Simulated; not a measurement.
Ti2Co: geometry relaxation (part 1 of 2)

- system: Ti2Co (Fd-3m, 12 atoms in the cell)
- method: DFT r2SCAN, scalar-relativistic, plane waves, PAW, spin-polarised

The structure derives from an entry of the Crystallography Open Database. It belongs to a series of runs on one base structure; here: 0 of 8 Ti sites taken by Hf, cell and atoms relaxed. Figures and captions count atoms from 1; the log counts them from 0 in places.

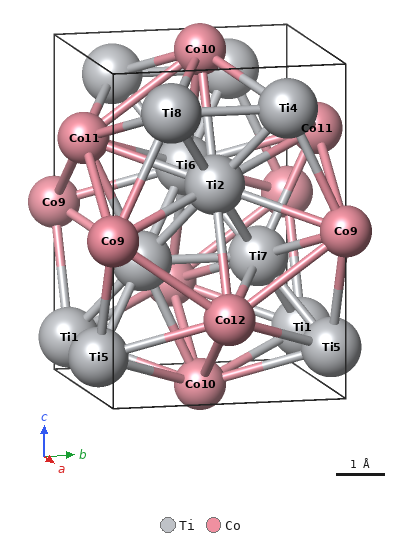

The starting structure (ball-and-stick view of the cell of the calculation, seen slightly off an axis; atoms are numbered from 1 in the order of the input). An atom can appear more than once, as a periodic image. Near neighbours in the periodic cell (some may lie outside the picture): Ti has 6 Co at 2.96 Å and 6 Ti at 2.52 Å; Co has 4 Co at 3.09 Å and 12 Ti at 2.96 Å.

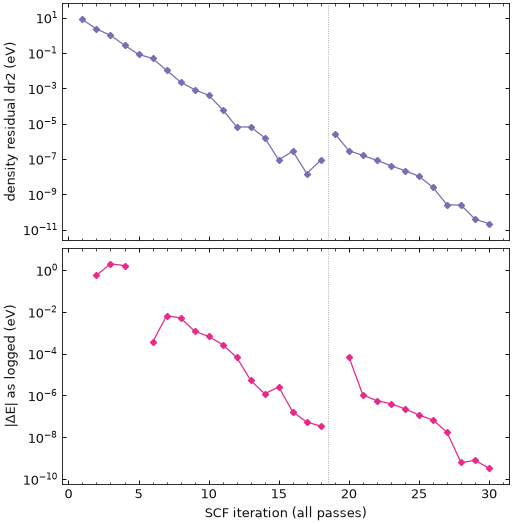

Convergence of the self-consistent field: density residual dr2 and size of the energy change against the SCF iteration. The dotted lines part the SCF passes of the relaxation: geometry steps, rejected trials and re-solves on a re-selected basis. The passes take 18 and 12 iterations.

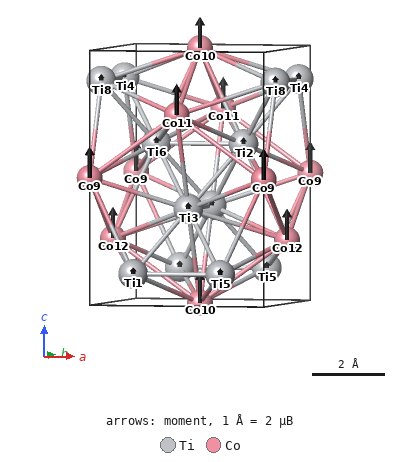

Magnetic moments of the sites as black arrows (ball-and-stick view of the cell of the calculation, seen at an oblique angle; atoms are numbered from 1 in the order of the input); small moments hardly show. The run is collinear, so the axis drawn is arbitrary. Site moments: all 4 Co atoms (1.76 μB); all 8 Ti atoms (0.37 μB). They are counted near the atoms and needn't add up to the moment of the cell.

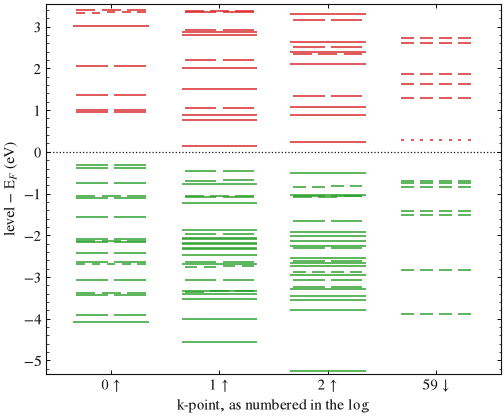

Kohn–Sham levels near the Fermi level (dotted) at the few k-points that the log prints; levels within 0.02 eV of each other stand side by side. The system is metallic on the full mesh.

These pictures come from the run below.

Input file
```yaml
crystal:
  lattice:
    - [3.5644673181, 3.5644673181, 0.0]
    - [-3.5644673181, 3.5644673181, 0.0]
    - [0.0, 0.0, 7.1289346361]
  atoms:
    - { symbol: Ti, position: [0.25, 0.0, 0.125], spin: 0.41 }
    - { symbol: Ti, position: [0.75, 0.5, 0.625], spin: 0.41 }
    - { symbol: Ti, position: [0.5, 0.25, 0.375], spin: 0.41 }
    - { symbol: Ti, position: [0.0, 0.75, 0.875], spin: 0.41 }
    - { symbol: Ti, position: [0.75, 0.0, 0.125], spin: 0.41 }
    - { symbol: Ti, position: [0.25, 0.5, 0.625], spin: 0.41 }
    - { symbol: Ti, position: [0.5, 0.75, 0.375], spin: 0.41 }
    - { symbol: Ti, position: [0.0, 0.25, 0.875], spin: 0.41 }
    - { symbol: Co, position: [0.0, 0.0, 0.5], spin: 1.94 }
    - { symbol: Co, position: [0.5, 0.5, 0.0], spin: 1.94 }
    - { symbol: Co, position: [0.5, 0.0, 0.75], spin: 1.94 }
    - { symbol: Co, position: [0.0, 0.5, 0.25], spin: 1.94 }
basis:
  ecutwfc: 500
kpoints:
  mp_grid: { grid: [8, 8, 6] }
hamiltonian:
  xc: r2scan
scf:
  occupations: { method: gaussian, width: 0.1 }
output:
  forces: true
  stress: true
  eigenvalues: true
  populations: true
magnetization:
  spin_polarized: true
relax:
  adjacent_minimum: "off"
  f_tol: 0.015
  max_steps: 60
  cell: { stress_tol: 0.15 }
```

Run as:
```bash
dft run input.yaml --threads 2 --pin off --max-ram 5120MiB --backend cpu --events-out ev --progress --plain --runs-dir out
```

Output
```
Engine: dft, x86_64-unknown-linux-gnu
Pseudopotentials: kind: paw
Pseudopotential: Ti, paw, valence charge 12, recommended cutoff 500 eV (meta_gga), Ti.paw
Pseudopotential: Co, paw, valence charge 17, recommended cutoff 500 eV (meta_gga), Co.paw
Functional definition: r2SCAN
  parameter k0 = 0.174
  parameter k1 = 0.065
  parameter a1 = 4.9479
  exchange = r2scan_x(k0 = k0, k1 = k1, a1 = a1)
  correlation = r2scan_c
Crystal: 12 atoms, lattice volume = 181.152 Å³
Basis set: ecut = 500 eV, 4549 PW (Γ), exchange–correlation on 160×160×216 points (64 copies of the dense FFT grid, shifted against one another)
Bands: 106, of which v1, the nominal top of the filled ones, is band 82 counted from 1 (81 counted from 0)
Symmetry: 32 space group operations
Space group: Fd-3m (ITA 227), of the structure as read, at distance tolerance 5.7e-5 Å
Magnetic group: BNS 227.128 (UNI 1630), of the structure as read, at distance tolerance 5.7e-5 Å
k-points: 60 of 384
Non-local potential: Ti, projectors of the file, l = 0: 3, l = 1: 2, l = 2: 3, l = 3: 1
Non-local potential: Co, projectors of the file, l = 0: 3, l = 1: 2, l = 2: 3, l = 3: 1
PAW form: soft (Blöchl's): semilocal exchange-correlation on the pseudo side does not see the compensation charge
PAW frozen core: Ti, regenerated for the run's functional (the file was generated under x = pbe(κ = 0.804, μ = 0.2195149727645171), c = pbe(β = 0.06672455060314922))
PAW frozen core: Co, regenerated for the run's functional (the file was generated under x = pbe(κ = 0.804, μ = 0.2195149727645171), c = pbe(β = 0.06672455060314922))
PAW one-centre angular grid: Ti, 590 points (default); XC on 160 Gauss nodes
PAW one-centre angular grid: Co, 590 points (default); XC on 160 Gauss nodes
Initial density: superposition of atomic densities (chi_scale 0.1, normalization cell)
Starting moments: Σ|m| = 11.04 μB on 12 of 12 sites
Initial wavefunctions: pseudopotential atomic-orbital guess
Functional: x = r2scan, c = r2scan; τ floored in thin density (d = 2e-4 eV/Å³)
SCF iter   1: F=—  HF=-40550.834939 eV  |F-HF|=—  |Δ(HF+E_count)|=         —  Δρ=4.36e-2 (↑3.24e-2 ↓4.36e-2)  dr2=7.86e0  dr2_τ=1.08e-1  dr2_m=4.93e-1  M=9.262 μB ∫|m|=10.312 μB  β_m=1.00  ethr=3.10e-3  ⟨swp⟩=4.3  Hψ=39946  notcnv=0
Mixer restart at iter 1: flushing history
preconditioner: auto → Kerker (q_TF=auto, 2.683 Å⁻¹)  [metal: Δε(μ)=0.007 eV  Ē_g=4.300 eV  σ=0.100 eV  W_gap=0.04  n_scr=58 (ndim 8)  ℏωp=22.8 eV  f_vac=0.000  D(μ)=15.33/eV (n_scr^D=180)]
spin=Collinear: Kerker preconditioning applied to the charge; magnetization (m = ρ↑ − ρ↓) channel mixes plain (no charge-response kernel on spin).
SCF iter   2: F=—  HF=-40551.402061 eV  |F-HF|=—  |Δ(HF+E_count)|=   5.67e-1  Δρ=1.87e-2 (↑1.70e-2 ↓1.87e-2)  dr2=2.26e0  dr2_τ=2.61e-2  dr2_m=5.93e-2  M=9.216 μB ∫|m|=11.215 μB  β_m=1.00  ethr=3.10e-3  ⟨swp⟩=2.0  Hψ=19848  notcnv=0  defer=1532  κ⁻¹=1.0e0(r=1)
SCF iter   3: F=—  HF=-40553.385301 eV  |F-HF|=—  |Δ(HF+E_count)|=    1.98e0  Δρ=1.21e-2 (↑1.05e-2 ↓1.21e-2)  dr2=1.01e0  dr2_τ=7.38e-3  dr2_m=7.50e-3  M=9.376 μB ∫|m|=11.881 μB  β_m=1.00  ethr=1.38e-3  ⟨swp⟩=2.6  Hψ=18253  notcnv=0  defer=1537  κ⁻¹=6.2e-2(r=2)
SCF iter   4: F=—  HF=-40555.020902 eV  |F-HF|=—  |Δ(HF+E_count)|=    1.64e0  Δρ=7.46e-3 (↑5.08e-3 ↓7.46e-3)  dr2=2.75e-1  dr2_τ=2.33e-3  dr2_m=4.13e-3  M=9.565 μB ∫|m|=12.321 μB  β_m=1.00  ethr=6.14e-4  ⟨swp⟩=2.8  Hψ=20471  notcnv=0  defer=1551  κ⁻¹=1.3e-2(r=3)
SCF iter   5: F=—  HF=-40555.271678 eV  |F-HF|=—  |Δ(HF+E_count)|=         —  Δρ=5.70e-3 (↑3.10e-3 ↓5.70e-3)  dr2=8.28e-2  dr2_τ=9.20e-4  dr2_m=1.25e-2  M=9.720 μB ∫|m|=12.233 μB  β_m=1.00  ethr=1.68e-4  ⟨swp⟩=2.2  Hψ=19430  notcnv=0  defer=1542
Mixer restart at iter 5: flushing history
SCF iter   6: F=—  HF=-40555.271327 eV  |F-HF|=—  |Δ(HF+E_count)|=   3.51e-4  Δρ=3.80e-3 (↑2.16e-3 ↓3.80e-3)  dr2=4.91e-2  dr2_τ=5.75e-4  dr2_m=3.13e-3  M=9.737 μB ∫|m|=12.220 μB  β_m=1.00  ethr=5.05e-5  ⟨swp⟩=1.1  Hψ=12824  notcnv=0  defer=1542  κ⁻¹=1.0e0(r=1)
SCF iter   7: F=—  HF=-40555.277785 eV  |F-HF|=—  |Δ(HF+E_count)|=   6.46e-3  Δρ=1.28e-3 (↑1.28e-3 ↓1.16e-3)  dr2=1.06e-2  dr2_τ=6.72e-5  dr2_m=1.80e-4  M=9.712 μB ∫|m|=12.165 μB  β_m=1.00  ethr=2.99e-5  ⟨swp⟩=2.0  Hψ=16523  notcnv=0  defer=1542  κ⁻¹=2.7e-2(r=2)
SCF iter   8: F=—  HF=-40555.282941 eV  |F-HF|=—  |Δ(HF+E_count)|=   5.16e-3  Δρ=8.16e-4 (↑8.16e-4 ↓7.92e-4)  dr2=2.25e-3  dr2_τ=7.47e-5  dr2_m=1.27e-5  M=9.645 μB ∫|m|=12.106 μB  β_m=1.00  ethr=6.47e-6  ⟨swp⟩=2.0  Hψ=17226  notcnv=0  defer=1534  κ⁻¹=6.8e-3(r=3)
SCF iter   9: F=—  HF=-40555.284117 eV  |F-HF|=—  |Δ(HF+E_count)|=   1.18e-3  Δρ=5.49e-4 (↑5.10e-4 ↓5.49e-4)  dr2=8.30e-4  dr2_τ=2.54e-5  dr2_m=4.95e-6  M=9.637 μB ∫|m|=12.098 μB  β_m=1.00  ethr=1.37e-6  ⟨swp⟩=2.0  Hψ=19743  notcnv=0  defer=1534  κ⁻¹=2.5e-3(r=4)
SCF iter  10: F=—  HF=-40555.284784 eV  |F-HF|=—  |Δ(HF+E_count)|=   6.67e-4  Δρ=3.55e-4 (↑2.87e-4 ↓3.55e-4)  dr2=4.04e-4  dr2_τ=8.67e-6  dr2_m=3.89e-6  M=9.653 μB ∫|m|=12.106 μB  β_m=1.00  ethr=5.06e-7  ⟨swp⟩=2.0  Hψ=19464  notcnv=0  defer=1538  κ⁻¹=1.0e-3(r=5)
SCF iter  11: F=—  HF=-40555.285054 eV  |F-HF|=—  |Δ(HF+E_count)|=   2.70e-4  Δρ=1.33e-4 (↑1.30e-4 ↓1.33e-4)  dr2=6.14e-5  dr2_τ=1.12e-6  dr2_m=7.63e-6  M=9.672 μB ∫|m|=12.119 μB  β_m=1.00  ethr=2.46e-7  ⟨swp⟩=2.0  Hψ=22604  notcnv=0  defer=1538  κ⁻¹=1.0e-4(r=6)
SCF iter  12: F=—  HF=-40555.285121 eV  |F-HF|=—  |Δ(HF+E_count)|=   6.67e-5  Δρ=4.14e-5 (↑4.09e-5 ↓4.14e-5)  dr2=6.53e-6  dr2_τ=1.86e-7  dr2_m=5.27e-7  M=9.653 μB ∫|m|=12.107 μB  β_m=1.00  ethr=3.74e-8  ⟨swp⟩=2.0  Hψ=19770  notcnv=0  defer=1538  κ⁻¹=2.0e-5(r=7)
SCF iter  13: F=—  HF=-40555.285126 eV  |F-HF|=—  |Δ(HF+E_count)|=   5.24e-6  Δρ=5.09e-5 (↑2.48e-5 ↓5.09e-5)  dr2=6.40e-6  dr2_τ=7.03e-8  dr2_m=6.07e-7  M=9.652 μB ∫|m|=12.104 μB  β_m=1.00  ethr=3.98e-9  ⟨swp⟩=2.0  Hψ=21158  notcnv=0  defer=1538  κ⁻¹=7.4e-6(r=8)
SCF iter  14: F=—  HF=-40555.285127 eV  |F-HF|=—  |Δ(HF+E_count)|=   1.20e-6  Δρ=2.14e-5 (↑1.74e-5 ↓2.14e-5)  dr2=1.59e-6  dr2_τ=3.70e-8  dr2_m=1.15e-7  M=9.653 μB ∫|m|=12.104 μB  β_m=1.00  ethr=3.90e-9  ⟨swp⟩=2.0  Hψ=16835  notcnv=0  defer=1538  κ⁻¹=8.8e-6(r=8)
SCF iter  15: F=—  HF=-40555.285129 eV  |F-HF|=—  |Δ(HF+E_count)|=   2.53e-6  Δρ=7.22e-6 (↑6.11e-6 ↓7.22e-6)  dr2=8.71e-8  dr2_τ=1.51e-9  dr2_m=2.99e-8  M=9.656 μB ∫|m|=12.106 μB  β_m=1.00  ethr=9.69e-10  ⟨swp⟩=2.0  Hψ=22674  notcnv=0  defer=1538  κ⁻¹=2.2e-5(r=8)
SCF iter  16: F=—  HF=-40555.285130 eV  |F-HF|=—  |Δ(HF+E_count)|=   1.64e-7  Δρ=8.40e-6 (↑6.28e-6 ↓8.40e-6)  dr2=2.78e-7  dr2_τ=1.26e-9  dr2_m=5.34e-9  M=9.656 μB ∫|m|=12.106 μB  β_m=1.00  ethr=5.31e-11  ⟨swp⟩=2.0  Hψ=22700  notcnv=0  defer=1538  κ⁻¹=1.0e-5(r=8)
SCF iter  17: F=—  HF=-40555.285130 eV  |F-HF|=—  |Δ(HF+E_count)|=   5.30e-8  Δρ=2.52e-6 (↑2.52e-6 ↓2.41e-6)  dr2=1.49e-8  dr2_τ=3.03e-10  dr2_m=3.93e-9  M=9.656 μB ∫|m|=12.106 μB  β_m=1.00  ethr=5.31e-11  ⟨swp⟩=2.0  Hψ=19760  notcnv=0  defer=1538  κ⁻¹=8.0e-6(r=8)
SCF iter  18: F=-40555.285130 eV  HF=-40555.285130 eV  |F-HF|=5.26e-8  |Δ(HF+E_count)|=   3.42e-8  Δρ=5.48e-6 (↑1.92e-6 ↓5.48e-6)  dr2=8.49e-8  dr2_τ=3.65e-10  dr2_m=8.20e-9  M=9.656 μB ∫|m|=12.106 μB  ethr=9.09e-12  ⟨swp⟩=7.5  Hψ=48437  notcnv=0
SCF 1 converged in 18 iterations: F = -40555.285130 eV  dr2 = 8.49e-8
  greatest PAW one-centre occupation: 1.004 electrons in one spin orbital (limit 2), on the Co atom at site 11 (counted from 0), in its partial waves of l = 1
relax step   1: F+E_penalty+E_count = -40555.28512958 eV  Δ(F+E_penalty+E_count) = +0.000e0 eV  max|allowed force component| = 5.060e-19 eV/Å  Δτ_max = 0.0000 Å  P = +0.043 GPa  Ω = 181.152 Å³  (18 SCF iters, dr2 threshold 1.00e-7 eV, accepted)
Initial density: handed on by an earlier stage of this run
Starting moments: Σ|m| = 11.04 μB on 12 of 12 sites; this step starts from the density that it was given
Initial wavefunctions: pseudopotential atomic-orbital guess (no wavefunctions were taken with the density)
iter 1 solved again at ethr=3.55e-8 eV; its pass at ethr=3.10e-3 eV (dr2=5.82e-5 eV) is discarded
SCF iter   1: F=—  HF=-40555.285055 eV  |F-HF|=—  |Δ(HF+E_count)|=         —  Δρ=4.70e-5 (↑3.38e-5 ↓4.70e-5)  dr2=2.75e-6  dr2_τ=4.10e-8  dr2_m=2.22e-6  M=9.656 μB ∫|m|=12.109 μB  β_m=1.00  ethr=3.55e-8  ⟨swp⟩=4.0  Hψ=78225  notcnv=0
preconditioner: auto → Kerker (q_TF=auto, 1.893 Å⁻¹)  [metal: Δε(μ)=0.003 eV  Ē_g=3.928 eV  σ=0.100 eV  W_gap=0.02  n_scr=20 (ndim 8)  ℏωp=22.8 eV  f_vac=0.000  D(μ)=9.95/eV (n_scr^D=98)]
spin=Collinear: Kerker preconditioning applied to the charge; magnetization (m = ρ↑ − ρ↓) channel mixes plain (no charge-response kernel on spin).
SCF iter   2: F=—  HF=-40555.285127 eV  |F-HF|=—  |Δ(HF+E_count)|=   7.19e-5  Δρ=3.15e-5 (↑2.23e-5 ↓3.15e-5)  dr2=2.95e-7  dr2_τ=3.83e-8  dr2_m=1.15e-6  M=9.655 μB ∫|m|=12.107 μB  β_m=1.00  ethr=1.68e-9  ⟨swp⟩=3.0  Hψ=23341  notcnv=0  κ⁻¹=1.0e0(r=1)
SCF iter   3: F=—  HF=-40555.285128 eV  |F-HF|=—  |Δ(HF+E_count)|=   1.06e-6  Δρ=1.51e-5 (↑1.16e-5 ↓1.51e-5)  dr2=1.58e-7  dr2_τ=5.87e-9  dr2_m=2.61e-7  M=9.655 μB ∫|m|=12.106 μB  β_m=1.00  ethr=1.80e-10  ⟨swp⟩=2.2  Hψ=18046  notcnv=0  κ⁻¹=8.0e-3(r=2)
SCF iter   4: F=—  HF=-40555.285129 eV  |F-HF|=—  |Δ(HF+E_count)|=   5.57e-7  Δρ=8.10e-6 (↑6.40e-6 ↓8.10e-6)  dr2=8.32e-8  dr2_τ=1.52e-9  dr2_m=6.86e-8  M=9.655 μB ∫|m|=12.106 μB  β_m=1.00  ethr=9.64e-11  ⟨swp⟩=1.9  Hψ=17388  notcnv=0  κ⁻¹=2.1e-4(r=3)
SCF iter   5: F=—  HF=-40555.285129 eV  |F-HF|=—  |Δ(HF+E_count)|=   3.98e-7  Δρ=4.75e-6 (↑3.84e-6 ↓4.75e-6)  dr2=4.17e-8  dr2_τ=5.13e-10  dr2_m=2.21e-8  M=9.655 μB ∫|m|=12.106 μB  β_m=1.00  ethr=5.07e-11  ⟨swp⟩=2.0  Hψ=18254  notcnv=0  κ⁻¹=2.7e-5(r=4)
SCF iter   6: F=—  HF=-40555.285129 eV  |F-HF|=—  |Δ(HF+E_count)|=   2.28e-7  Δρ=3.64e-6 (↑2.70e-6 ↓3.64e-6)  dr2=2.15e-8  dr2_τ=2.80e-10  dr2_m=1.28e-8  M=9.655 μB ∫|m|=12.106 μB  β_m=1.00  ethr=2.54e-11  ⟨swp⟩=2.1  Hψ=16599  notcnv=0  κ⁻¹=9.6e-6(r=5)
SCF iter   7: F=—  HF=-40555.285130 eV  |F-HF|=—  |Δ(HF+E_count)|=   1.16e-7  Δρ=2.79e-6 (↑1.90e-6 ↓2.79e-6)  dr2=1.05e-8  dr2_τ=1.57e-10  dr2_m=7.36e-9  M=9.655 μB ∫|m|=12.106 μB  β_m=1.00  ethr=1.31e-11  ⟨swp⟩=2.0  Hψ=16127  notcnv=0  κ⁻¹=2.4e-6(r=6)
SCF iter   8: F=—  HF=-40555.285130 eV  |F-HF|=—  |Δ(HF+E_count)|=   6.69e-8  Δρ=1.33e-6 (↑8.87e-7 ↓1.33e-6)  dr2=2.46e-9  dr2_τ=3.64e-11  dr2_m=1.51e-9  M=9.655 μB ∫|m|=12.106 μB  β_m=1.00  ethr=6.41e-12  ⟨swp⟩=2.2  Hψ=18388  notcnv=0  κ⁻¹=1.0e-6(r=7)
SCF iter   9: F=—  HF=-40555.285130 eV  |F-HF|=—  |Δ(HF+E_count)|=   1.75e-8  Δρ=3.17e-7 (↑2.57e-7 ↓3.17e-7)  dr2=2.56e-10  dr2_τ=2.53e-12  dr2_m=3.15e-11  M=9.655 μB ∫|m|=12.106 μB  β_m=1.00  ethr=1.50e-12  ⟨swp⟩=2.0  Hψ=22435  notcnv=0  κ⁻¹=8.4e-7(r=8)
SCF iter  10: F=—  HF=-40555.285130 eV  |F-HF|=—  |Δ(HF+E_count)|=  6.18e-10  Δρ=3.52e-7 (↑2.09e-7 ↓3.52e-7)  dr2=2.42e-10  dr2_τ=3.21e-12  dr2_m=7.30e-11  M=9.655 μB ∫|m|=12.106 μB  β_m=1.00  ethr=1.00e-12  ⟨swp⟩=1.7  Hψ=13539  notcnv=0  κ⁻¹=8.1e-6(r=8)
SCF iter  11: F=—  HF=-40555.285130 eV  |F-HF|=—  |Δ(HF+E_count)|=  7.71e-10  Δρ=1.80e-7 (↑1.07e-7 ↓1.80e-7)  dr2=3.94e-11  dr2_τ=6.38e-13  dr2_m=3.02e-12  M=9.655 μB ∫|m|=12.106 μB  β_m=1.00  ethr=1.00e-12  ⟨swp⟩=2.0  Hψ=15808  notcnv=0  κ⁻¹=3.2e-5(r=8)
SCF iter  12: F=-40555.285130 eV  HF=-40555.285130 eV  |F-HF|=2.18e-11  |Δ(HF+E_count)|=  3.35e-10  Δρ=1.11e-7 (↑5.16e-8 ↓1.11e-7)  dr2=2.16e-11  dr2_τ=2.80e-13  dr2_m=2.70e-12  M=9.655 μB ∫|m|=12.106 μB  ethr=1.00e-12  ⟨swp⟩=2.0  Hψ=37501  notcnv=0
SCF 2 converged in 12 iterations: F = -40555.285130 eV  dr2 = 2.16e-11
```

Run time: the r2SCAN cell relaxation behind this (12 atoms in its input) needed 8.5 min of wall time on 2 threads of virtual AMD Turin (Zen 5), with a peak memory of 2.4 GiB. The host was shared with other jobs. The program was a development build.
